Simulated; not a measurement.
## Run report: SiSbH4Cl, geometry relaxation

System: SiSbH4Cl, SMILES [SiH3][SbH][Cl].
Method: RKS PBE0-D4/def2-TZVP.

The geometry: PBE-D4/def2-SVP start. Figures and captions count atoms from 1; the log counts them from 0 in places.

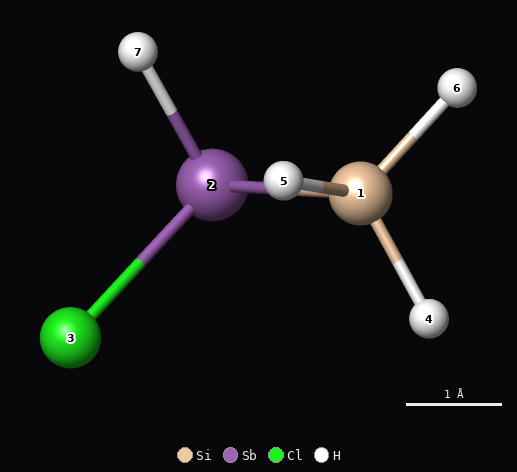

The structure as given in the input (ball-and-stick view, seen at a tilt; atoms are numbered from 1 in the order of the input). Sticks mark near contacts.

## Summary

```csv
quantity,value
outcome,converged
total energy,−26997.4674 eV
mean-field energy,−26997.3058 eV
dispersion energy,−0.1615 eV
SCF solution under orbital rotations,stable
largest force (length of the vector) at the end,0.001 eV/Å
dipole moment,2.36 D
hardware,"4 threads of AMD EPYC, 54 GiB of memory available, shared host"
wall time,8 s (CPU time 27 s)
peak memory,0.38 GiB
```

## Input
```yaml
crystal:
  periodic: [false, false, false]
  atoms:
    - {symbol: Si, position_ang: [-0.880474, 0.412247, -0.100480]}
    - {symbol: Sb, position_ang: [0.802741, -1.505846, 0.447978]}
    - {symbol: Cl, position_ang: [2.217806, -0.818503, -1.390513]}
    - {symbol: H, position_ang: [-1.610560, 0.052989, -1.362951]}
    - {symbol: H, position_ang: [-0.143058, 1.706603, -0.287461]}
    - {symbol: H, position_ang: [-1.881455, 0.552567, 1.018634]}
    - {symbol: H, position_ang: [1.556199, -0.468058, 1.629193]}
basis:
  gaussian: {orbitals: def2-TZVP}
hamiltonian: {xc: pbe0, dispersion: d4}
relax: {f_tol: 0.005, max_steps: 150}
```

Launch command:
```bash
dft run in.yaml --threads 4 --pin off --events-out ev --progress --plain --max-ram 10444MiB
```

## Output
```
Functional definition: PBE0
  name "PBE0"
  cite "Adamo & Barone, J. Chem. Phys. 110, 6158 (1999) doi:10.1063/1.478522"
  cite "Perdew, Burke & Ernzerhof, Phys. Rev. Lett. 77, 3865 (1996) doi:10.1103/PhysRevLett.77.3865"
  parent pbe
  parameter a = 0.25
  parameter kappa = 0.804
  parameter beta = 0.06672455060314922
  exchange = (1 - a)*pbe_x(kappa = kappa, mu = beta*pi^2/3) + a*exact_x
  correlation = pbe_c(beta = beta)
1153 factors; their error is unknown
mean field evaluation 1: about -26996.0803 eV, gradient 1.7e1 eV
mean field evaluation 2: about -26995.6708 eV, gradient 2.2e1 eV
mean field evaluation 4: about -26997.0299 eV, gradient 1.0e0 eV
mean field evaluation 8: about -26997.2699 eV, gradient 1.4e-1 eV
mean field evaluation 16: about -26997.2699 eV, gradient 4.0e-5 eV
mean field -26997.26994054 eV, -992.1313709079 hartree, gradient 4.0e-5 eV, S^2 0.000000; 0 other end points of the search recorded, 0 dependent functions left out
the calculation of the forces begins
reference -26997.26997404 eV, -992.1313721392 hartree; 29, 29 occupied and 119, 119 virtual orbitals, 1153 factors
relax step   1: F+E_penalty+E_count = -26997.43099204 eV  Δ(F+E_penalty+E_count) = +0.000e0 eV  max|allowed force component| = 5.799e-1 eV/Å  Δτ_max = 0.0000 Å  (26 SCF iters, accepted)
these checks for a lower state are left out or cut short: starts, cluster_reference, orbital_swaps, neighbouring_geometries, increment
1153 factors; their error is unknown
mean field -26997.28913246 eV, -992.1320761981 hartree, gradient 6.9e-6 eV, S^2 0.000000; 0 other end points of the search recorded, 0 dependent functions left out
the calculation of the forces begins
reference -26997.28916569 eV, -992.1320774194 hartree; 29, 29 occupied and 119, 119 virtual orbitals, 1153 factors
relax step   2: F+E_penalty+E_count = -26997.45241495 eV  Δ(F+E_penalty+E_count) = -2.142e-2 eV  max|allowed force component| = 4.376e-1 eV/Å  Δτ_max = 0.0792 Å  (30 SCF iters, accepted)
these checks for a lower state are left out or cut short: starts, cluster_reference, orbital_swaps, neighbouring_geometries, increment
1153 factors; their error is unknown
mean field -26997.30460394 eV, -992.1326447644 hartree, gradient 6.3e-6 eV, S^2 0.000000; 0 other end points of the search recorded, 0 dependent functions left out
the calculation of the forces begins
reference -26997.30463731 eV, -992.1326459908 hartree; 29, 29 occupied and 119, 119 virtual orbitals, 1153 factors
relax step   3: F+E_penalty+E_count = -26997.46654663 eV  Δ(F+E_penalty+E_count) = -1.413e-2 eV  max|allowed force component| = 6.347e-2 eV/Å  Δτ_max = 0.0480 Å  (31 SCF iters, accepted)
these checks for a lower state are left out or cut short: starts, cluster_reference, orbital_swaps, neighbouring_geometries, increment
1153 factors; their error is unknown
mean field evaluation 32: about -26997.0674 eV, gradient 9.0e-4 eV
mean field -26997.30513386 eV, -992.1326642388 hartree, gradient 6.1e-6 eV, S^2 0.000000; 0 other end points of the search recorded, 0 dependent functions left out
the calculation of the forces begins
reference -26997.30516726 eV, -992.1326654661 hartree; 29, 29 occupied and 119, 119 virtual orbitals, 1153 factors
relax step   4: F+E_penalty+E_count = -26997.46701378 eV  Δ(F+E_penalty+E_count) = -4.672e-4 eV  max|allowed force component| = 2.868e-2 eV/Å  Δτ_max = 0.0105 Å  (32 SCF iters, accepted)
these checks for a lower state are left out or cut short: starts, cluster_reference, orbital_swaps, neighbouring_geometries, increment
1153 factors; their error is unknown
mean field -26997.30562227 eV, -992.1326821874 hartree, gradient 6.1e-6 eV, S^2 0.000000; 0 other end points of the search recorded, 0 dependent functions left out
the calculation of the forces begins
reference -26997.30565569 eV, -992.1326834155 hartree; 29, 29 occupied and 119, 119 virtual orbitals, 1153 factors
relax step   5: F+E_penalty+E_count = -26997.46726819 eV  Δ(F+E_penalty+E_count) = -2.544e-4 eV  max|allowed force component| = 7.714e-3 eV/Å  Δτ_max = 0.0157 Å  (32 SCF iters, accepted)
these checks for a lower state are left out or cut short: starts, cluster_reference, orbital_swaps, neighbouring_geometries, increment
1153 factors; their error is unknown
mean field -26997.30542343 eV, -992.1326748801 hartree, gradient 6.1e-6 eV, S^2 0.000000; 0 other end points of the search recorded, 0 dependent functions left out
the calculation of the forces begins
reference -26997.30545687 eV, -992.1326761091 hartree; 29, 29 occupied and 119, 119 virtual orbitals, 1153 factors
relax step   6: F+E_penalty+E_count = -26997.46698234 eV  Δ(F+E_penalty+E_count) = +2.858e-4 eV  max|allowed force component| = 5.479e-2 eV/Å  Δτ_max = 0.0186 Å  (32 SCF iters, rejected (line search))
these checks for a lower state are left out or cut short: starts, cluster_reference, orbital_swaps, neighbouring_geometries, increment
1153 factors; their error is unknown
mean field -26997.30580451 eV, -992.1326888846 hartree, gradient 6.2e-6 eV, S^2 0.000000; 0 other end points of the search recorded, 0 dependent functions left out
the calculation of the forces begins
reference -26997.30583794 eV, -992.1326901132 hartree; 29, 29 occupied and 119, 119 virtual orbitals, 1153 factors
relax step   7: F+E_penalty+E_count = -26997.46732614 eV  Δ(F+E_penalty+E_count) = -5.794e-5 eV  max|allowed force component| = 7.519e-4 eV/Å  Δτ_max = 0.0091 Å  (32 SCF iters, accepted)
1153 factors; their error is unknown
mean field evaluation 64: about -26997.3058 eV, gradient 6.2e-6 eV
```

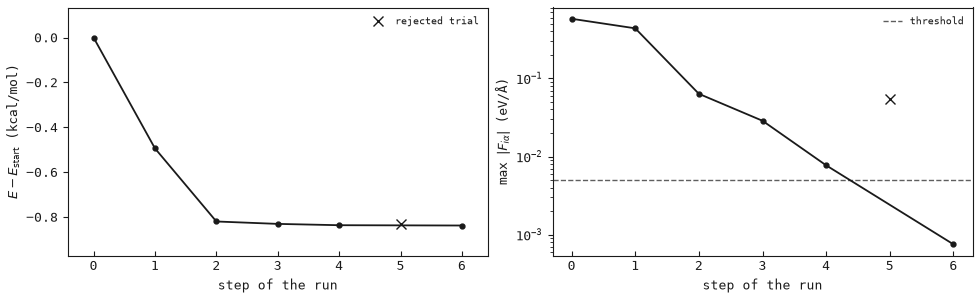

Progress of the relaxation, step by step (the first geometry is step 0 here and step 1 in the log).

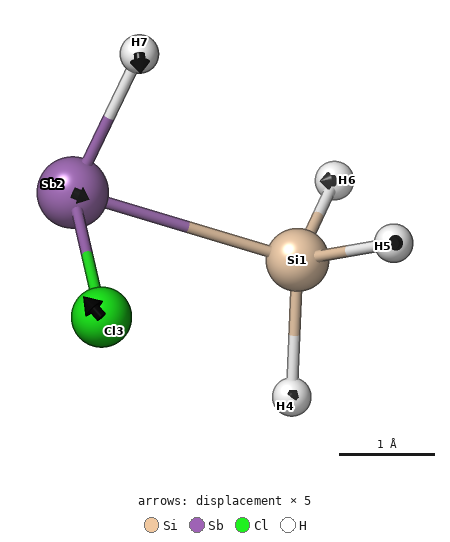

The starting structure with the displacements as black arrows, magnified 5 times (ball-and-stick view, seen at a tilt). The two geometries are laid on each other by the best rigid fit. The largest move after the best rigid fit is that of Cl3, 0.060 Å. By element the largest moves are Cl 0.060 Å, H 0.045 Å, Sb 0.039 Å, Si 0.011 Å. Among the contacts that change: Sb2–Cl3 2.420 → 2.368 Å, Sb2–H7 1.744 → 1.714 Å, Si1–Sb2 2.610 → 2.585 Å, Si1–H6 1.508 → 1.489 Å. Among the angles that change: Si1–Sb2–Cl3 90.5° → 92.7°. After 6 geometry steps the energy has fallen by 0.84 kcal/mol. Largest force component: 0.58 eV/Å at the start, 0.00075 eV/Å at the end. The line search rejected the trial step at point 5 (counted from 0) and went back. (Atoms are counted from 1 in the order of the input.)

```
mean field -26997.30580451 eV, -992.1326888846 hartree, gradient 6.2e-6 eV, S^2 0.000000; 1 other end points of the search recorded, 0 dependent functions left out
the calculation of the forces begins
reference -26997.30583794 eV, -992.1326901132 hartree; 29, 29 occupied and 119, 119 virtual orbitals, 1153 factors
Total energy: -26997.46735957 eV, -992.1386259234 hartree
Atom 0 at    -0.883457     0.421849    -0.104180 Å, force     0.000038    -0.000242    -0.000129 eV/Å
Atom 1 at     0.790584    -1.473105     0.431339 Å, force     0.000100    -0.000224    -0.000264 eV/Å
Atom 2 at     2.230625    -0.853278    -1.343046 Å, force     0.000617    -0.000727    -0.000136 eV/Å
Atom 3 at    -1.608270     0.065811    -1.350308 Å, force    -0.000513     0.000748    -0.000487 eV/Å
Atom 4 at    -0.169235     1.710141    -0.278727 Å, force    -0.000393     0.000016     0.000143 eV/Å
Atom 5 at    -1.859442     0.526168     1.014920 Å, force     0.000423    -0.000323     0.000501 eV/Å
Atom 6 at     1.560393    -0.465586     1.584401 Å, force    -0.000273     0.000752     0.000372 eV/Å
Dipole moment:    -0.345022    -0.074924     0.341329 e Å
```

## Trajectory as extended XYZ (Å, eV, eV/Å), 7 frames, from step=1 to step=7
```
7
Properties=species:S:1:pos:R:3:forces:R:3 step=1 energy=-26997.43099
Si   -0.8805    0.4122   -0.1005   -0.1198   0.0970  -0.0178
Sb    0.8027   -1.5058    0.4480    0.3177   0.5799  -0.2432
Cl    2.2178   -0.8185   -1.3905   -0.3197  -0.1708   0.4839
H    -1.6106    0.0530   -1.3630    0.1505   0.0608   0.2509
H    -0.1431    1.7066   -0.2875   -0.1395  -0.2882   0.0487
H    -1.8815    0.5526    1.0186    0.2319  -0.0516  -0.2336
H     1.5562   -0.4681    1.6292   -0.1211  -0.2270  -0.2888
7
Properties=species:S:1:pos:R:3:forces:R:3 step=2 energy=-26997.45241
Si   -0.8772    0.4049   -0.1017   -0.1948   0.2841  -0.0346
Sb    0.7730   -1.4631    0.4383   -0.0426  -0.4376   0.0600
Cl    2.1891   -0.8087   -1.3173    0.1696   0.0321  -0.2588
H    -1.5975    0.0511   -1.3558    0.0303   0.0163   0.0627
H    -0.1300    1.6790   -0.2785   -0.0731  -0.0435  -0.0014
H    -1.8617    0.5364    1.0132    0.0415  -0.0058  -0.0662
H     1.5655   -0.4676    1.5562    0.0690   0.1544   0.2383
7
Properties=species:S:1:pos:R:3:forces:R:3 step=3 energy=-26997.46655
Si   -0.8823    0.4147   -0.0982   -0.0367   0.0635  -0.0332
Sb    0.7935   -1.4741    0.4325   -0.0064  -0.0548  -0.0009
Cl    2.2143   -0.8330   -1.3501    0.0033   0.0008   0.0075
H    -1.6001    0.0559   -1.3495    0.0092   0.0082   0.0234
H    -0.1521    1.6950   -0.2790   -0.0240  -0.0177   0.0040
H    -1.8696    0.5418    1.0108    0.0323  -0.0194  -0.0155
H     1.5574   -0.4683    1.5879    0.0224   0.0195   0.0146
7
Properties=species:S:1:pos:R:3:forces:R:3 step=4 energy=-26997.46701
Si   -0.8818    0.4182   -0.1029   -0.0029  -0.0025   0.0059
Sb    0.7916   -1.4780    0.4357   -0.0037   0.0287  -0.0095
Cl    2.2141   -0.8351   -1.3456    0.0095  -0.0129   0.0024
H    -1.6028    0.0601   -1.3509    0.0008  -0.0008   0.0045
H    -0.1593    1.7016   -0.2823   -0.0025  -0.0048   0.0036
H    -1.8620    0.5347    1.0115    0.0024  -0.0026  -0.0024
H     1.5615   -0.4696    1.5890   -0.0037  -0.0051  -0.0045
7
Properties=species:S:1:pos:R:3:forces:R:3 step=5 energy=-26997.46727
Si   -0.8832    0.4204   -0.1035   -0.0019   0.0047  -0.0007
Sb    0.7911   -1.4745    0.4328   -0.0055   0.0025   0.0015
Cl    2.2248   -0.8463   -1.3432    0.0077  -0.0029  -0.0064
H    -1.6067    0.0634   -1.3504    0.0023   0.0003   0.0026
H    -0.1657    1.7068   -0.2800   -0.0022  -0.0030   0.0006
H    -1.8615    0.5304    1.0130    0.0021  -0.0031   0.0011
H     1.5624   -0.4681    1.5858   -0.0025   0.0015   0.0013
7
Properties=species:S:1:pos:R:3:forces:R:3 step=6 energy=-26997.46698 accepted=F
Si   -0.8811    0.4268   -0.1059    0.0039  -0.0548   0.0125
Sb    0.7865   -1.4725    0.4311    0.0078   0.0188  -0.0043
Cl    2.2308   -0.8602   -1.3426    0.0051  -0.0038  -0.0016
H    -1.6042    0.0657   -1.3504   -0.0157   0.0114  -0.0124
H    -0.1734    1.7178   -0.2780    0.0083   0.0137   0.0009
H    -1.8518    0.5154    1.0184   -0.0167   0.0205  -0.0001
H     1.5545   -0.4610    1.5818    0.0073  -0.0058   0.0049
7
Properties=species:S:1:pos:R:3:forces:R:3 step=7 energy=-26997.46733
Si   -0.8835    0.4218   -0.1042    0.0000  -0.0002  -0.0001
Sb    0.7906   -1.4731    0.4313    0.0001  -0.0002  -0.0003
Cl    2.2306   -0.8533   -1.3430    0.0006  -0.0007  -0.0001
H    -1.6083    0.0658   -1.3503   -0.0005   0.0007  -0.0005
H    -0.1692    1.7101   -0.2787   -0.0004   0.0000   0.0001
H    -1.8594    0.5262    1.0149    0.0004  -0.0003   0.0005
H     1.5604   -0.4656    1.5844   -0.0003   0.0008   0.0004
```
